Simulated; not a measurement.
## Run report: Si$_{5}$H$_{10}$OF$_{4}$, single-point calculation

Si$_{5}$H$_{10}$OF$_{4}$, computed with RKS PBE0-D4/def2-TZVPP.

The geometry is the product side of a reaction. The reaction was set up to form Si1–O7 and F2–H6 and to break Si1–F2 and H6–O7 (atoms counted from 1 in the order of the input); sticks are drawn by distance alone. The geometry comes from this level: PBE0-D4/def2-TZVP.

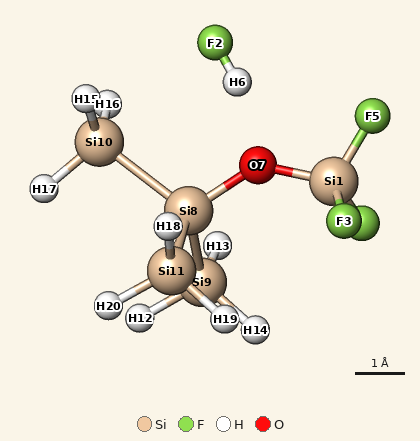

*The structure as given in the input (ball-and-stick view, seen at a tilt; atoms are numbered from 1 in the order of the input).*

Bond lengths as drawn: F–H 0.93 Å, F–Si 1.56 to 1.57 Å, H–Si 1.48 to 1.49 Å, O–Si 1.61 to 1.71 Å and Si–Si 2.34 to 2.35 Å.

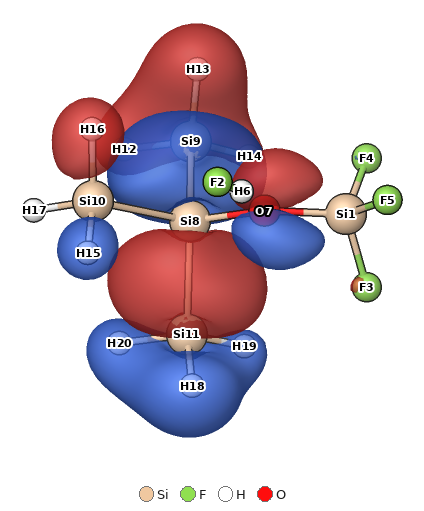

*The HOMO at ±0.06 Å⁻³ᐟ² (red and blue are the two phases), seen from the side.*

Its weight (Hirshfeld) is mainly on Si8 (30 %), Si11 (25 %) and Si9 (20 %). Its energy is −8.14 eV.

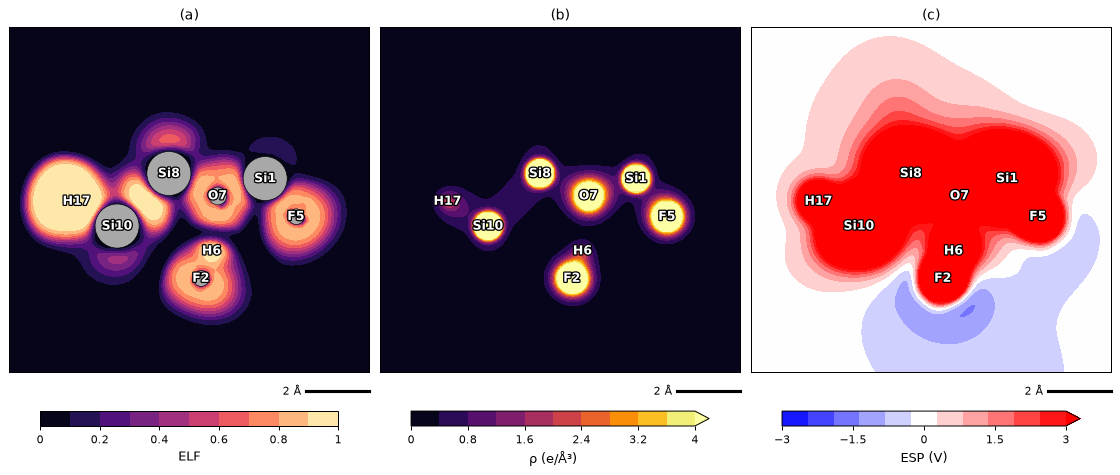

*(a) ELF; (b) total electron density; (c) electrostatic potential on the plane of atoms Si8, Si10 and H17. Grey discs, where drawn, cover atomic cores.*

The section cuts through Si, F, H and O sites. Si–F (1.56 Å): ρ is about 1.3 e/Å³ halfway; the ELF peaks at about 0.85 between the atoms. Si–O (1.61 Å): ρ is about 1.3 e/Å³ halfway; the ELF peaks at about 0.85 between the atoms (a polar covalent bond). Si–Si (2.34 Å): ρ is about 0.63 e/Å³ halfway; the ELF peaks at about 1 between the atoms (localised, shared-pair bonding).

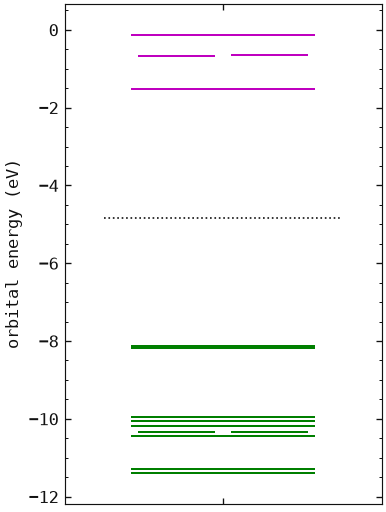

*Orbital energies near the frontier; the dotted line parts filled from empty levels, and levels within 0.02 eV of each other stand side by side.*

Highest filled −8.14 eV, lowest empty −1.52 eV, 6.62 eV apart.

The input and output of the run follow.

Input file
```yaml
crystal:
  periodic: [false, false, false]
  atoms:
    - {symbol: Si, position_ang: [-1.564841, 1.459715, -1.594987]}
    - {symbol: F, position_ang: [-0.679824, 2.638352, 1.878394]}
    - {symbol: F, position_ang: [-0.626116, 1.548956, -2.848919]}
    - {symbol: F, position_ang: [-2.676784, 0.396226, -1.901883]}
    - {symbol: F, position_ang: [-2.240331, 2.851379, -1.362967]}
    - {symbol: H, position_ang: [-0.790881, 2.204141, 1.058906]}
    - {symbol: O, position_ang: [-0.733671, 1.060410, -0.280798]}
    - {symbol: Si, position_ang: [0.239276, -0.270525, 0.179364]}
    - {symbol: Si, position_ang: [-1.034234, -2.233451, 0.008378]}
    - {symbol: Si, position_ang: [0.977270, 0.007855, 2.385686]}
    - {symbol: Si, position_ang: [2.079687, -0.393687, -1.269928]}
    - {symbol: H, position_ang: [-0.180700, -3.352344, 0.490416]}
    - {symbol: H, position_ang: [-2.255118, -2.141382, 0.851135]}
    - {symbol: H, position_ang: [-1.424965, -2.488650, -1.403060]}
    - {symbol: H, position_ang: [1.860962, 1.189760, 2.528674]}
    - {symbol: H, position_ang: [-0.154918, 0.058261, 3.341930]}
    - {symbol: H, position_ang: [1.771945, -1.228479, 2.635244]}
    - {symbol: H, position_ang: [2.838596, 0.884414, -1.258412]}
    - {symbol: H, position_ang: [1.642093, -0.697058, -2.657784]}
    - {symbol: H, position_ang: [2.952655, -1.493794, -0.779390]}
basis:
  gaussian: {orbitals: def2-TZVPP}
hamiltonian: {xc: pbe0, dispersion: d4}
output: {orbitals: {seedname: orbitals}}
```

Command:
```bash
dft run in.yaml --threads 4 --pin off --events-out ev --progress --plain --max-ram 66560MiB --backend cuda --devices 0, --max-vram 37GiB
```

Output
```
Functional definition: PBE0
  name "PBE0"
  cite "Adamo & Barone, J. Chem. Phys. 110, 6158 (1999) doi:10.1063/1.478522"
  cite "Perdew, Burke & Ernzerhof, Phys. Rev. Lett. 77, 3865 (1996) doi:10.1103/PhysRevLett.77.3865"
  parent pbe
  parameter a = 0.25
  parameter kappa = 0.804
  parameter beta = 0.06672455060314922
  exchange = (1 - a)*pbe_x(kappa = kappa, mu = beta*pi^2/3) + a*exact_x
  correlation = pbe_c(beta = beta)
2820 factors; their error is unknown
mean field evaluation 1: about -52444.0724 eV, gradient 7.4e1 eV
mean field evaluation 2: about -52436.4151 eV, gradient 1.0e2 eV
mean field evaluation 4: about -52451.6904 eV, gradient 5.3e0 eV
mean field evaluation 8: about -52451.7310 eV, gradient 3.9e-2 eV
mean field evaluation 16: about -52451.8577 eV, gradient 1.2e-4 eV
mean field -52451.85770476 eV, -1927.5702175037 hartree, gradient 1.9e-5 eV, S^2 0.000000; 0 other end points of the search recorded, 0 dependent functions left out
reference -52451.85775305 eV, -1927.5702192785 hartree; 62, 62 occupied and 443, 443 virtual orbitals, 2820 factors
Total energy: -52452.46321762 eV, -1927.5924696911 hartree
```

Key numbers

- outcome: converged
- total energy: −52452.4632 eV
- mean-field energy: −52451.8578 eV
- dispersion energy: −0.6055 eV
- SCF solution under orbital rotations: stable
- HOMO: −8.14 eV
- LUMO: −1.52 eV
- hardware: 4 CPU threads and a GPU, shared host
- wall time: 6 s (CPU time 4.7 s)
- peak memory: 1.2 GiB

Hardware: one NVIDIA H100 GPU, with 4 threads of AMD EPYC 7R13. The machine and GPU were shared with other jobs. The program was a development build.
